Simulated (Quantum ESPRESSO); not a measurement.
# InP (F-43m): phonons by level of theory, part 2 of 4

Wanted: the same phonon run on InP (F-43m) at several levels.

Quantum ESPRESSO 7.5; DFT LDA, scalar-relativistic, plane waves, PseudoDojo norm-conserving pseudopotentials.

So far. Step 2 (A first look): A gap of 0.48 eV opens on this mesh, so the crystal is taken as an insulator; the start stands at -1.4 GPa. Step 4 (Ground state): The cell stands at 0.0030 GPa, close enough for phonons.

The database entry behind the starting cell differs from later determinations by our own check (0.1 to 0.3 % short, probably kX units), so it need not match the best structure at ambient conditions.

### 5. Linear response at Γ

At q = 0 one unit cell holds all displacements; symmetry groups them into irreducible representations that are solved one by one. The response to a field gives ε∞ and the Born charges, which polar modes need.

The input, ph.in:

```
phonons
&INPUTPH
  prefix = 'x'
  outdir = './tmp'
  fildyn = 'g.dyn'
  tr2_ph = 1.0d-18
  epsil  = .true.
/
0.000000000000 0.000000000000 0.000000000000
```

Started as:

```
> OMP_NUM_THREADS=1 mpirun -n 4 ph.x -nk 4 -in ph.in > ph.out
```

Log:

```text
[banners, grids, parts of the stress and lines that vanish by symmetry left out]
[banner, memory and clock lines left out]
Program PHONON v.7.5

     ./tmp/x.save/

     IMPORTANT: XC functional enforced from input :
     Exchange-correlation= PW
                           (   1   4   0   0   0   0   0)
     Any further DFT definition will be discarded
     Please, verify this is what you really want

     G-vector sticks info

     Reading collected, re-writing distributed wavefunctions in ./tmp/

     Number and degeneracy of irreps per q-point
       N         xq(1)         xq(2)         xq(3)   N irreps
       1   0.000000000   0.000000000   0.000000000       2
        3   3

     Calculation of q =    0.0000000   0.0000000   0.0000000

     phonons

     bravais-lattice index     =            0
     lattice parameter (alat)  =       7.7804  a.u.
     unit-cell volume          =     333.0308 (a.u.)^3
     number of atoms/cell      =            2
     number of atomic types    =            2
     kinetic-energy cut-off    =      70.0000  Ry
     charge density cut-off    =     280.0000  Ry
     convergence threshold     =      1.0E-18
     beta                      =       0.7000
     number of iterations used =            4
     Exchange-correlation= PW
                           (   1   4   0   0   0   0   0)

     celldm(1)=    7.78036  celldm(2)=    0.00000  celldm(3)=    0.00000
     celldm(4)=    0.00000  celldm(5)=    0.00000  celldm(6)=    0.00000

     crystal axes: (cart. coord. in units of alat)
               a(1) = ( -0.7071  0.0000  0.7071 )
               a(2) = (  0.0000  0.7071  0.7071 )
               a(3) = ( -0.7071  0.7071  0.0000 )

     reciprocal axes: (cart. coord. in units 2 pi/alat)
               b(1) = ( -0.7071 -0.7071  0.7071 )
               b(2) = (  0.7071  0.7071  0.7071 )
               b(3) = ( -0.7071  0.7071 -0.7071 )

     Atoms inside the unit cell:

     Cartesian axes

     site n.  atom      mass           positions (alat units)
        1  In    114.8180   tau(    1) = (    0.00000    0.00000    0.00000  )
        2  P      30.9738   tau(    2) = (   -0.35355    0.35355    0.35355  )

     Computing dynamical matrix for
                    q = (   0.0000000   0.0000000   0.0000000 )

     25 Sym.Ops. (with q -> -q+G )

     G cutoff =  429.3366  (  26301 G-vectors)     FFT grid: ( 45, 45, 45)
     number of k points=    72
                       cart. coord. in units 2pi/alat
        k(    1) = (   0.0000000   0.0000000   0.0000000), wk =   0.0011574
        k(    2) = (  -0.0589256   0.0589256  -0.0589256), wk =   0.0092593
        k(    3) = (  -0.1178511   0.1178511  -0.1178511), wk =   0.0092593
        [... further k-points left out ...]

     PseudoPot. # 1 for In read from file:
     ./pseudo/In.upf
     Pseudo is Norm-conserving + core correction, Zval = 13.0
     Using radial grid of 1894 points,  6 beta functions with:
                l(1) =   0
                l(2) =   0
                l(3) =   1
                l(4) =   1
                l(5) =   2
                l(6) =   2

     PseudoPot. # 2 for P  read from file:
     ./pseudo/P.upf
     Pseudo is Norm-conserving + core correction, Zval =  5.0
     Using radial grid of 1298 points,  6 beta functions with:
                l(1) =   0
                l(2) =   0
                l(3) =   1
                l(4) =   1
                l(5) =   2
                l(6) =   2

     Mode symmetry, T_d (-43m)  point group:

     Electric field:
     Dielectric constant
     Born effective charges as d Force / d E

     Atomic displacements:
     There are    2 irreducible representations

     Representation     1      3 modes -  To be done

     Representation     2      3 modes -  To be done

     Alpha used in Ewald sum =   2.8000

     Electric Fields Calculation

      iter #   1   av.it.:   8.6
      thresh= 1.000E-02 alpha_mix =  0.700 |ddv_scf|^2 =  1.848E-07

      iter #   2   av.it.:  15.7
      thresh= 4.299E-05 alpha_mix =  0.700 |ddv_scf|^2 =  1.802E-08

      iter #   3   av.it.:  15.8
      thresh= 1.342E-05 alpha_mix =  0.700 |ddv_scf|^2 =  2.637E-10

      iter #   4   av.it.:  16.3
      thresh= 1.624E-06 alpha_mix =  0.700 |ddv_scf|^2 =  4.242E-11

      iter #   5   av.it.:  15.7
      thresh= 6.513E-07 alpha_mix =  0.700 |ddv_scf|^2 =  8.166E-13

      iter #   6   av.it.:  15.3
      thresh= 9.037E-08 alpha_mix =  0.700 |ddv_scf|^2 =  1.115E-14

      iter #   7   av.it.:  15.6
      thresh= 1.056E-08 alpha_mix =  0.700 |ddv_scf|^2 =  2.369E-16

      iter #   8   av.it.:  15.9
      thresh= 1.539E-09 alpha_mix =  0.700 |ddv_scf|^2 =  4.441E-19

     End of electric fields calculation

          Dielectric constant in cartesian axis

          (      13.169903997      -0.000000000      -0.000000000 )
          (      -0.000000000      13.169903997      -0.000000000 )
          (      -0.000000000      -0.000000000      13.169903997 )

          Effective charges (d Force / dE) in cartesian axis without acoustic sum rule applied (asr)

           atom    1  In    Mean Z*:        2.46911
      Ex  (        2.46911        0.00000        0.00000 )
      Ey  (        0.00000        2.46911        0.00000 )
      Ez  (        0.00000       -0.00000        2.46911 )
           atom    2  P     Mean Z*:       -2.49186
      Ex  (       -2.49186       -0.00000       -0.00000 )
      Ey  (       -0.00000       -2.49186       -0.00000 )
      Ez  (       -0.00000       -0.00000       -2.49186 )

          Effective charges Sum: Mean:       -0.02274
             -0.02274       -0.00000       -0.00000
             -0.00000       -0.02274       -0.00000
              0.00000       -0.00000       -0.02274

          Effective charges (d Force / dE) in cartesian axis with asr applied:
           atom    1  In    Mean Z*:        2.48049
      E*x (        2.48049        0.00000        0.00000 )
      E*y (        0.00000        2.48049        0.00000 )
      E*z (        0.00000        0.00000        2.48049 )
           atom    2  P     Mean Z*:       -2.48049
      E*x (       -2.48049       -0.00000       -0.00000 )
      E*y (       -0.00000       -2.48049       -0.00000 )
      E*z (       -0.00000       -0.00000       -2.48049 )

     Representation #   1 modes #   1   2   3

     Self-consistent Calculation

      iter #   1   av.it.:   7.0
      thresh= 1.000E-02 alpha_mix =  0.700 |ddv_scf|^2 =  5.447E-08

      iter #   2   av.it.:  15.9
      thresh= 2.334E-05 alpha_mix =  0.700 |ddv_scf|^2 =  6.546E-09

      iter #   3   av.it.:  15.8
      thresh= 8.091E-06 alpha_mix =  0.700 |ddv_scf|^2 =  8.643E-11

      iter #   4   av.it.:  16.2
      thresh= 9.297E-07 alpha_mix =  0.700 |ddv_scf|^2 =  1.095E-11

      iter #   5   av.it.:  15.9
      thresh= 3.310E-07 alpha_mix =  0.700 |ddv_scf|^2 =  3.899E-14

      iter #   6   av.it.:  15.7
      thresh= 1.975E-08 alpha_mix =  0.700 |ddv_scf|^2 =  2.940E-16

[...]
End of self-consistent calculation

     Convergence has been achieved

     Representation #   2 modes #   4   5   6

     Self-consistent Calculation

[...]
iter #   3   av.it.:  16.1
      thresh= 7.661E-05 alpha_mix =  0.700 |ddv_scf|^2 =  4.239E-10

      iter #   4   av.it.:  16.2
      thresh= 2.059E-06 alpha_mix =  0.700 |ddv_scf|^2 =  7.946E-12

      iter #   5   av.it.:  15.4
      thresh= 2.819E-07 alpha_mix =  0.700 |ddv_scf|^2 =  7.438E-13

      iter #   6   av.it.:  16.0
      thresh= 8.624E-08 alpha_mix =  0.700 |ddv_scf|^2 =  3.707E-15

      iter #   7   av.it.:  15.5
      thresh= 6.089E-09 alpha_mix =  0.700 |ddv_scf|^2 =  1.097E-16

      iter #   8   av.it.:  16.0
      thresh= 1.048E-09 alpha_mix =  0.700 |ddv_scf|^2 =  1.701E-18

      iter #   9   av.it.:  15.7
      thresh= 1.304E-10 alpha_mix =  0.700 |ddv_scf|^2 =  6.960E-20

     End of self-consistent calculation

     Convergence has been achieved

     Number of q in the star =    1
     List of q in the star:
          1   0.000000000   0.000000000   0.000000000

          Dielectric constant in cartesian axis

          (      13.169903997      -0.000000000      -0.000000000 )
          (      -0.000000000      13.169903997      -0.000000000 )
          (      -0.000000000      -0.000000000      13.169903997 )

          Effective charges (d Force / dE) in cartesian axis without acoustic sum rule applied (asr)

           atom    1  In    Mean Z*:        2.46911
      Ex  (        2.46911        0.00000        0.00000 )
      Ey  (        0.00000        2.46911        0.00000 )
      Ez  (        0.00000       -0.00000        2.46911 )
           atom    2  P     Mean Z*:       -2.49186
      Ex  (       -2.49186       -0.00000       -0.00000 )
      Ey  (       -0.00000       -2.49186       -0.00000 )
      Ez  (       -0.00000       -0.00000       -2.49186 )

          Effective charges Sum: Mean:       -0.02274
             -0.02274       -0.00000       -0.00000
             -0.00000       -0.02274       -0.00000
              0.00000       -0.00000       -0.02274

          Effective charges (d Force / dE) in cartesian axis with asr applied:
           atom    1  In    Mean Z*:        2.48049
      E*x (        2.48049        0.00000        0.00000 )
      E*y (        0.00000        2.48049        0.00000 )
      E*z (        0.00000        0.00000        2.48049 )
           atom    2  P     Mean Z*:       -2.48049
      E*x (       -2.48049       -0.00000       -0.00000 )
      E*y (       -0.00000       -2.48049       -0.00000 )
      E*z (       -0.00000       -0.00000       -2.48049 )

     Diagonalizing the dynamical matrix

     q = (    0.000000000   0.000000000   0.000000000 )

 **************************************************************************
     freq (    1) =      -0.019122 [THz] =      -0.637849 [cm-1]
     freq (    2) =      -0.019122 [THz] =      -0.637849 [cm-1]
     freq (    3) =      -0.019122 [THz] =      -0.637849 [cm-1]
     freq (    4) =       9.119537 [THz] =     304.195003 [cm-1]
     freq (    5) =       9.119537 [THz] =     304.195003 [cm-1]
     freq (    6) =       9.119537 [THz] =     304.195003 [cm-1]
 **************************************************************************

     Mode symmetry, T_d (-43m)  point group:

     freq (   1-   3) =         -0.6  [cm-1]   --> T_2  G_15 P_4   I+R
     freq (   4-   6) =        304.2  [cm-1]   --> T_2  G_15 P_4   I+R
```

Elapsed: 4.6 min, on 4 MPI ranks of Intel Xeon Platinum 8488C (Sapphire Rapids), shared host.

Read from the output:

```yaml
miss_of_the_charge_sum_rule: 0.02275 e
largest_acoustic_frequency_at_the_zone_centre_before_the_sum_rule: -0.64 cm⁻¹
highest_optical_zone_centre_mode_no_lo_to_term: 304.2 cm⁻¹
lowest_optical_zone_centre_mode: 304.2 cm⁻¹
mean_high_frequency_dielectric_constant: 13.17
largest_born_charge_in_size_third_of_the_trace: 2.492 e
```

Born charge (rows field, columns displacement), before the sum rule (e), principal values of the symmetric part by kind of site:

```csv
atom,atoms with these values,low,middle,high,mean
In1,1,2.47,2.47,2.47,2.47
P2,1,-2.49,-2.49,-2.49,-2.49
```

In full for P2:

```
-2.49  0.00  0.00
 0.00 -2.49  0.00
 0.00  0.00 -2.49
```

High-frequency dielectric tensor:

```
13.17  0.00  0.00
 0.00 13.17  0.00
 0.00  0.00 13.17
```

The acoustic modes at Γ come out as far as 0.6 cm⁻¹ from zero, where they should vanish, a small numerical error; the Born charges miss their sum rule by 0.023 e, which is fair.

### 6. Modes with the sum rule

A rigid shift of the crystal must cost nothing, but grids and finite bases break this; the acoustic sum rule is imposed before the matrix is diagonalised again. With Born charges the intensities follow, and the static dielectric tensor.

The input, dynmat.in:

```
&INPUT
  fildyn = 'g.dyn'
  asr    = 'simple'
  fileig = 'dynmat.eig'
  lperm  = .true.
/
```

Started as:

```
> dynmat.x -in dynmat.in > dynmat.out
```

Log:

```text
[banner, memory and clock lines left out]
Program DYNMAT v.7.5

     Reading Dynamical Matrix from file g.dyn
     ...Force constants read
     ...epsilon and Z* read
     A direction for q was not specified:TO-LO splitting will be absent

     Polarizability (A^3 units)
     multiply by 0.197760 for Clausius-Mossotti correction
        47.793091   -0.000000   -0.000000
        -0.000000   47.793091   -0.000000
        -0.000000   -0.000000   47.793091

     IR activities are in (D/A)^2/amu units

# mode   [cm-1]    [THz]      IR
    1     -0.00   -0.0000    0.0000
    2     -0.00   -0.0000    0.0000
    3     -0.00   -0.0000    0.0000
    4    304.19    9.1195    5.8193
    5    304.19    9.1195    5.8193
    6    304.19    9.1195    5.8193

Electronic dielectric permittivity tensor (relative, adimensional)
        13.169904   -0.000000   -0.000000
        -0.000000   13.169904   -0.000000
        -0.000000   -0.000000   13.169904

 ... with zone-center polar mode contributions
        15.887809    0.000000    0.000000
         0.000000   15.887809    0.000000
         0.000000    0.000000   15.887809
```

Run time: 0.64 s. Hardware: 1 thread.

This step gave:

```
mean static dielectric constant : 15.89
```

Unit eigenvectors of the mass-weighted matrix after the sum rule; no LO-TO term. The modes at Γ (shares of kinetic energy by element, %):

```csv
mode,frequency (cm⁻¹),symmetry,In %,P %
1,0.0,acoustic,79,21
2,0.0,acoustic,79,21
3,0.0,acoustic,79,21
4,304.2,T2,21,79
5,304.2,T2,21,79
6,304.2,T2,21,79
```

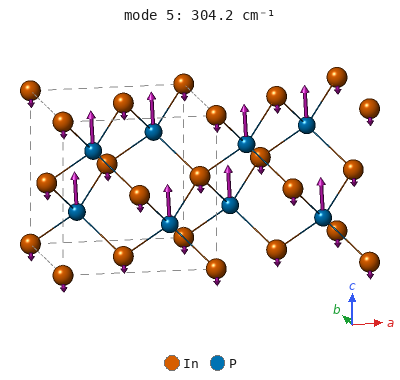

Displacement patterns of mode 5 at Γ; arrows are exaggerated. Bonds to atoms that aren't drawn are left out. 2×1×1 conventional cells are drawn. Some periodic images of atoms are drawn too.

Degenerate modes summed, no LO-TO term. Infrared lines, with heights relative to the strongest:

```csv
position (cm⁻¹),lines merged,label,"IR intensity, relative"
304,3,T2,100
```

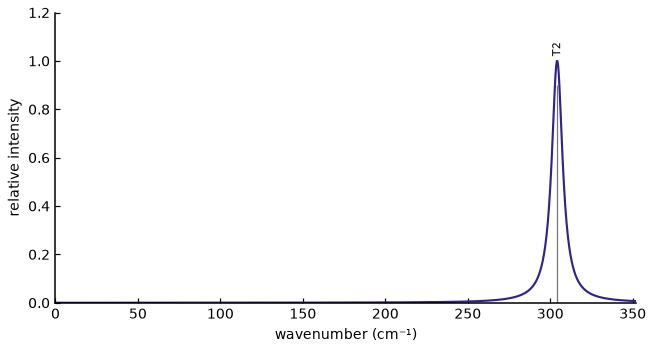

The infrared spectrum, broadened with Lorentzians of width 8 cm⁻¹; bars mark the lines.

Static dielectric tensor (ions relaxed, fixed cell):

```
15.89  0.00  0.00
 0.00 15.89  0.00
 0.00  0.00 15.89
```

The rule moves no optical mode by more than 0.1 cm⁻¹.

### 7. Modes along a direction of q (1 0 0)

A longitudinal polar mode sets up a macroscopic field that stiffens it; the term hangs on the direction from which q goes to zero.

The input, dynmat.in:

```
&INPUT
  fildyn = 'g.dyn'
  asr    = 'simple'
  fileig = 'dynmat.eig'
  q(1)   = 1.0
  q(2)   = 0.0
  q(3)   = 0.0
/
```

Started as:

```
> dynmat.x -in dynmat.in > dynmat.out
```

Log:

```text
[banner, memory and clock lines left out]
Program DYNMAT v.7.5

     Reading Dynamical Matrix from file g.dyn
     ...Force constants read
     ...epsilon and Z* read

     Polarizability (A^3 units)
     multiply by 0.197760 for Clausius-Mossotti correction
        47.793091   -0.000000   -0.000000
        -0.000000   47.793091   -0.000000
        -0.000000   -0.000000   47.793091

     IR activities are in (D/A)^2/amu units

# mode   [cm-1]    [THz]      IR
    1     -0.00   -0.0000    0.0000
    2     -0.00   -0.0000    0.0000
    3      0.00    0.0000    0.0000
    4    304.19    9.1195    5.8193
    5    304.19    9.1195    5.8193
    6    334.11   10.0164    5.8193
```

Run time: 0.66 s. Hardware: 1 thread.

Read from the output:

```
highest mode moved by the LO-TO term : 334.1 cm⁻¹
```

Zone-centre frequencies as printed; negative means imaginary. Modes:

```csv
mode,frequency (cm⁻¹)
1,0
2,0
3,0
4,304.2
5,304.2
6,334.1
```

The field moves one mode, from 304 to 334 cm⁻¹; the others stay.

### 8. Relaxing the cell and atoms, PBE, PseudoDojo NC

Each level has its own equilibrium cell, and frequencies belong to that cell.

The potential files change with the level, under the same file names as before.

This step: DFT PBE, scalar-relativistic, plane waves, PseudoDojo norm-conserving pseudopotentials (Quantum ESPRESSO 7.5).

The input, relax.in:

```
&CONTROL
  calculation   = 'vc-relax'
  prefix        = 'x'
  outdir        = './tmp'
  pseudo_dir    = './pseudo'
  tprnfor       = .true.
  tstress       = .true.
  forc_conv_thr = 2.0d-05
  etot_conv_thr = 1.0d-07
  nstep         = 40
/
&SYSTEM
  ibrav       = 0
  nat         = 2
  ntyp        = 2
  ecutwfc     = 84
  occupations = 'fixed'
  nbnd        = 11
/
&ELECTRONS
  conv_thr         = 1.0d-11
  mixing_beta      = 0.7
  electron_maxstep = 100
/
&IONS
/
&CELL
  press_conv_thr = 0.2
/
ATOMIC_SPECIES
 In    114.8180  In.upf
 P      30.9738  P.upf
CELL_PARAMETERS angstrom
    -2.911293194    0.000000000    2.911293194
     0.000000000    2.911293194    2.911293194
    -2.911293194    2.911293194    0.000000000
ATOMIC_POSITIONS crystal
 In     0.000000000   0.000000000   0.000000000
 P      0.250000000   0.250000000   0.250000000
K_POINTS automatic
 8 8 8 0 0 0
```

Started as:

```
> OMP_NUM_THREADS=1 mpirun -n 4 pw.x -nk 4 -in relax.in > relax.out
```

Log:

```text
[banners, grids, parts of the stress and lines that vanish by symmetry left out]
[banner, memory and clock lines left out]
Program PWSCF v.7.5

[...]
kinetic-energy cutoff     =      84.0000  Ry
     charge density cutoff     =     336.0000  Ry
     scf convergence threshold =      1.0E-11
[...]
energy convergence thresh.=      1.0E-07
     force convergence thresh. =      2.0E-05
     press convergence thresh. =      2.0E-01
     Exchange-correlation= PBE
                           (   1   4   3   4   0   0   0)
[...]
24 Sym. Ops. (no inversion) found
[...]
number of k points=    29
[...]
End of self-consistent calculation
[...]
highest occupied, lowest unoccupied level (ev):     7.3981    8.2176
!    total energy              =    -146.78562162 Ry
[...]
convergence has been achieved in  10 iterations
[...]
charge density cutoff     =     336.0000  Ry
     scf convergence threshold =      1.0E-13
[...]
press convergence thresh. =      2.0E-01
     Exchange-correlation= PBE
                           (   1   4   3   4   0   0   0)
[...]
24 Sym. Ops. (no inversion) found
[...]
number of k points=    29
[...]
c_bands:  1 eigenvalues not converged
     c_bands:  1 eigenvalues not converged
[...]
End of self-consistent calculation
[...]
highest occupied, lowest unoccupied level (ev):     6.5094    6.9423
!    total energy              =    -146.78945667 Ry
[...]
convergence has been achieved in  13 iterations
[...]
atom    1 type  1   force =     0.00000000    0.00000000   -0.00000000
     atom    2 type  2   force =    -0.00000000   -0.00000000   -0.00000000
     Total force =     0.000000     Total SCF correction =     0.000000
[...]
total   stress  (Ry/bohr**3)                   (kbar)     P=        0.05
[...]
XML data file, charge density, pseudopotentials, collected wavefunctions
```

The job ended after 36 s (4 MPI ranks; 2.4 min of CPU time).

Relaxation path:

```csv
step,energy less that of the first step (eV),largest force (eV/Å),pressure (GPa),volume (Å³)
1,0.0000,0.0000,4.95,49.35
2,-0.0310,0.0000,3.00,50.61
3,-0.0488,0.0000,1.11,52.01
4,-0.0520,0.0000,0.08,52.88
5,-0.0521,0.0000,0.00,52.95
6,-0.0521,0.0000,0.00,52.95
7,-0.0522,0.0000,0.01,52.95
```

```csv
"conventional cell, symmetrised",before,after,change
a (Å),5.823,5.961,+2.4 %
b (Å),5.823,5.961,+2.4 %
c (Å),5.823,5.961,+2.4 %
volume (Å³/atom),24.68,26.48,+7.3 %
```

The relaxed structure:

```xyz
2
Lattice="-2.9804 0.0000 2.9804 0.0000 2.9804 2.9804 -2.9804 2.9804 0.0000" Properties=species:S:1:pos:R:3 pbc="T T T"
In    0.0000    0.0000    0.0000
P    -1.4902    1.4902    1.4902
```

Numbers from this step:

```yaml
volume_per_atom: 26.48 Å³
pressure: 0.005 GPa
gap_on_the_k_mesh: 0.4329 eV
```

The volume changes by +7.3 % from the cell with which this run began.

[end of part 2 of 4]

[Host names and launcher messages were left out of these logs when they were recorded.]

[Logs are printed without paths, hosts, clocks, repeated set-up lines and the standing remarks that a program may print on its own settings, such as how far it seeks lower states.]

[Hosts, paths, dates, database ids (printed as entryN), source tags and the programs' standing remarks are cut or masked in the printed files.]
